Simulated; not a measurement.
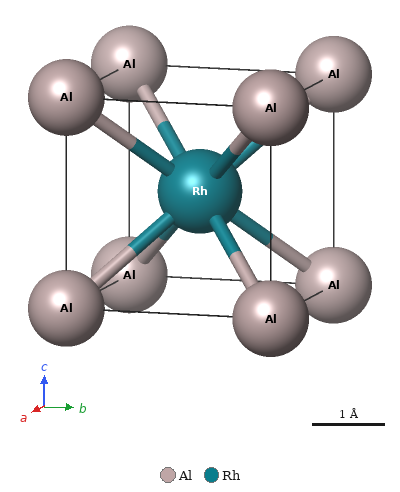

The structure as given in the input (ball-and-stick view of the cell of the calculation, seen slightly off an axis).

## AlRh (charge −0.1): single-point calculation

The run: single-point calculation of AlRh (Pm-3m, 2 atoms in the cell, total charge −0.1). Method and program: DFT r2SCAN, scalar-relativistic, plane waves, PAW, no spin polarisation.

The structure derives from a Materials Project entry.

Input
```yaml
crystal:
  lattice:
    - [2.97732247, 0.0, 0.0]
    - [0.0, 2.97732247, 0.0]
    - [0.0, 0.0, 2.97732247]
  atoms:
    - { symbol: Al, position: [0.0, 0.0, 0.0] }
    - { symbol: Rh, position: [0.5, 0.5, 0.5] }
total_charge: -0.1
basis:
  ecutwfc: 500
  fft_grid_basis: typed
kpoints:
  mp_grid: { grid: [12, 12, 12] }
hamiltonian:
  xc: r2scan
  pseudopotentials: { kind: paw }
scf:
  occupations: { method: gaussian, width: 0.05 }
output:
  forces: true
  stress: true
  eigenvalues: true
  bader: true
  write_density: true
  volumetric_format: npy
```

Command:
```bash
dft run input.yaml --threads 1 --pin off --max-ram 2560MiB --backend cpu --events-out ev --progress --plain --runs-dir out
```

Output
```
Engine: dft, aarch64-unknown-linux-gnu
Pseudopotentials: kind: paw
Pseudopotential: Al, paw, valence charge 3, recommended cutoff 500 eV (meta_gga), Al.paw
Pseudopotential: Rh, paw, valence charge 17, recommended cutoff 500 eV (meta_gga), Rh.paw
Functional definition: r2SCAN
  parameter k0 = 0.174
  parameter k1 = 0.065
  parameter a1 = 4.9479
  exchange = r2scan_x(k0 = k0, k1 = k1, a1 = a1)
  correlation = r2scan_c
Crystal: 2 atoms, lattice volume = 26.392 Å³
Basis set: ecut = 500 eV, 691 PW (Γ), exchange–correlation on 96×96×96 points (64 copies of the dense FFT grid, shifted against one another)
Bands: 15, of which v1, the nominal top of the filled ones, is band 10 counted from 1 (9 counted from 0)
Symmetry: 48 space group operations
Space group: Pm-3m (ITA 221), of the structure as read, at distance tolerance 3.0e-5 Å
k-points: 84 of 1728
Non-local potential: Al, projectors of the file, l = 0: 2, l = 1: 2, l = 2: 1
Non-local potential: Rh, projectors of the file, l = 0: 3, l = 1: 2, l = 2: 2, l = 3: 1
PAW form: soft (Blöchl's): semilocal exchange-correlation on the pseudo side does not see the compensation charge
PAW frozen core: Al, regenerated for the run's functional (the file was generated under x = pbe(κ = 0.804, μ = 0.2195149727645171), c = pbe(β = 0.06672455060314922))
PAW frozen core: Rh, regenerated for the run's functional (the file was generated under x = pbe(κ = 0.804, μ = 0.2195149727645171), c = pbe(β = 0.06672455060314922))
PAW one-centre angular grid: Al, 302 points (default); XC on 160 Gauss nodes
PAW one-centre angular grid: Rh, 590 points (default); XC on 160 Gauss nodes
Initial density: superposition of atomic densities (neutral atoms scaled as one to the charged cell's electrons: chi_scale 0, normalization atom), corrected by the library's trained network
Initial wavefunctions: pseudopotential atomic-orbital guess
Functional: x = r2scan, c = r2scan; τ floored in thin density (d = 2e-4 eV/Å³)
SCF iter   1: F=—  HF=-6956.328297 eV  |F-HF|=—  |Δ(HF+E_count)|=         —  Δρ=3.10e-2  dr2=2.43e-1  dr2_τ=2.57e-2  ethr=1.77e-3  ⟨swp⟩=5.6  Hψ=6526  notcnv=0
preconditioner: auto → none  [metal: Δε(μ)=0.038 eV  Ē_g=11.002 eV  σ=0.050 eV  W_gap=0.41  n_scr=6 (ndim 8)  ℏωp=25.1 eV  f_vac=0.000  D(μ)=0.40/eV (n_scr^D=0)  sad-step TF]
SCF iter   2: F=—  HF=-6956.294446 eV  |F-HF|=—  |Δ(HF+E_count)|=   3.39e-2  Δρ=3.95e-3  dr2=1.98e-3  dr2_τ=3.77e-3  ethr=1.21e-3  ⟨swp⟩=2.9  Hψ=2715  notcnv=0  defer=64
SCF iter   3: F=—  HF=-6956.297967 eV  |F-HF|=—  |Δ(HF+E_count)|=   3.52e-3  Δρ=1.83e-3  dr2=7.28e-4  dr2_τ=3.84e-5  ethr=9.83e-6  ⟨swp⟩=2.0  Hψ=2037  notcnv=0  defer=64
SCF iter   4: F=—  HF=-6956.299286 eV  |F-HF|=—  |Δ(HF+E_count)|=   1.32e-3  Δρ=6.87e-4  dr2=1.35e-4  dr2_τ=9.69e-6  ethr=3.62e-6  ⟨swp⟩=2.3  Hψ=1948  notcnv=0  defer=64
SCF iter   5: F=—  HF=-6956.299267 eV  |F-HF|=—  |Δ(HF+E_count)|=   1.89e-5  Δρ=4.86e-5  dr2=3.27e-7  dr2_τ=3.25e-8  ethr=6.72e-7  ⟨swp⟩=2.5  Hψ=1696  notcnv=0  defer=64
SCF iter   6: F=—  HF=-6956.299266 eV  |F-HF|=—  |Δ(HF+E_count)|=   1.34e-6  Δρ=1.78e-5  dr2=9.16e-8  dr2_τ=8.92e-9  ethr=4.98e-10  ⟨swp⟩=7.9  Hψ=6069  notcnv=0
SCF iter   7: F=-6956.299266 eV  HF=-6956.299266 eV  |F-HF|=4.00e-11  |Δ(HF+E_count)|=   1.59e-8  Δρ=1.13e-6  dr2=2.60e-10  dr2_τ=2.01e-11  ethr=4.56e-10  ⟨swp⟩=2.3  Hψ=4109  notcnv=0
SCF 1 converged in 7 iterations: F = -6956.299266 eV  dr2 = 2.60e-10
  greatest PAW one-centre occupation: 1.000 electrons in one spin orbital (limit 2), on the Rh atom at site 1 (counted from 0), in its partial waves of l = 1
```

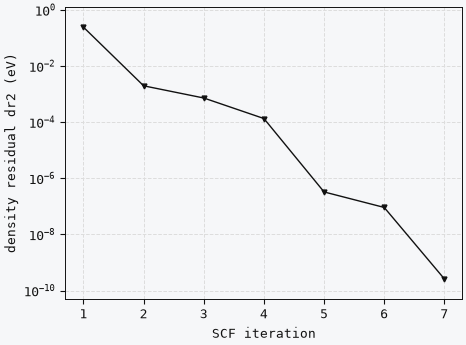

Convergence of the self-consistent field: density residual dr2 against the SCF iteration. The residual falls at every step.

```
SCF converged after 7 iterations
Free energy (F): -6956.299266 eV
Harris-Foulkes:  -6956.299266 eV  (|F-HF|=4.00e-11)
Internal energy: -6956.298582 eV  (E = F + TS)
E sigma→0 (E₀):  -6956.298924 eV
Entropy (-TS):   -0.000684 eV (-0.342 meV/atom)
Fermi energy:    17.280884 eV
--- Per-component energies (eV) ---
  E_band       = -160.689645
  E_kinetic    = 604.962228
  E_local      = -2173.146626  (includes V_loc(G=0)·N_el)
  E_nonlocal   = 365.555457
  E_hartree    = 825.171352
  E_xc         = -257.280230
  E_vxc        = -351.677459  (∫ρ·V_xc dr)
  E_paw        = -4078.685996  (= ΣΔE_a)
  E_vpaw       = -280.171360  (= ΣTr[D̂ρ^β])
  E_aug_tail   = 0.000633  (compensation charges beyond the density's cutoff)
  E_vtau       = 23.444152  (kinetic-family band-sum trace: ∫τ·v_τ [+ j·A + Jᵃ·Aᵃ] dr)
  E_ewald      = -2242.445331
  E_core_change = -0.430067  (= ΣΔE_core)
  E_smearing   = -0.000684  (= −TS)
  E_closure    = 0.000000  (closes the sum)
  E_deformation_potential = -2.480692  (in the stress; not in F)
  Σ components = -6956.299266   (vs F -6956.299266, Δ=0.00e0)
--- Forces (eV/Å), atoms counted from 1 ---
  atom   1  Al    -0.00000000     0.00000000     0.00000000
  atom   2  Rh     0.00000000    -0.00000000    -0.00000000
  max |Σ_I F_I| component: 2.03e-29 eV/Å
--- Stress (GPa, compression-positive) ---
       -1.914545       0.000000       0.000000
       -0.000000      -1.914545       0.000000
        0.000000       0.000000      -1.914545
  P = ⅓ Tr σ = -1.9145 GPa (-19.145 kbar)
--- Band table (eV; the first three rows and the last of 84) ---
  k-point 0: bands = ["-64.0815", "-31.1411", "-31.1411", "-31.1411", "5.5696", "11.8451", "11.8451", "15.2098", "15.2098", "15.2098", "22.4029", "22.4029", "22.4029", "26.9238", "26.9238"]
  k-point 1: bands = ["-64.0807", "-31.1521", "-31.1402", "-31.1402", "5.7086", "11.8889", "11.8905", "15.0720", "15.0720", "15.2241", "21.6249", "22.6535", "22.6535", "26.6856", "27.5585"]
  k-point 2: bands = ["-64.0785", "-31.1822", "-31.1377", "-31.1377", "6.1178", "11.9741", "12.0181", "14.7282", "14.7282", "15.2632", "20.1533", "23.3355", "23.3355", "26.0668", "28.5583"]
  k-point 83: bands = ["-64.0468", "-31.2668", "-31.2668", "-31.2668", "10.7538", "10.7538", "10.7538", "16.6236", "16.6236", "19.3003", "19.9617", "19.9617", "19.9617", "24.0386", "24.0386"]
--- Bader charges: 2 sites ---
  site symbol  charge [e]  shift [e]
     0     Al      2.0823     0.0009
     1     Rh     -2.1823     0.0009
  estimated error of the sums over rays = 3.1e-4 e
```

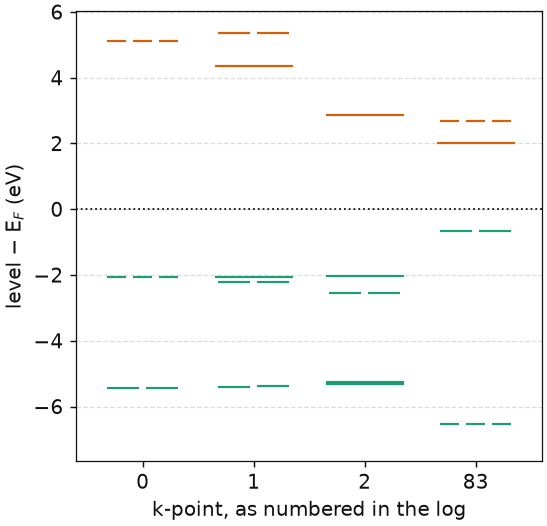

Kohn–Sham levels near the Fermi level (dotted) at the few k-points that the log prints; levels within 0.02 eV of each other stand side by side. The system is metallic on the full mesh.

Results in brief

```json
{"quantity": "outcome", "value": "converged"}
{"quantity": "space group (tolerance 0.01 Å)", "value": "Pm-3m (221)"}
{"quantity": "electrons treated", "value": "20.100"}
{"quantity": "free energy", "value": "−6956.2993 eV"}
{"quantity": "Fermi energy", "value": "17.281 eV"}
{"quantity": "gap on the k-point mesh", "value": "none (metallic)"}
{"quantity": "pressure", "value": "−1.91 GPa"}
{"quantity": "largest force (length of the vector)", "value": "under 0.001 eV/Å"}
{"quantity": "hardware", "value": "1 thread of Arm Neoverse N1, 98 GiB of memory available, shared host"}
{"quantity": "wall time", "value": "23 s"}
{"quantity": "peak memory", "value": "0.37 GiB"}
```
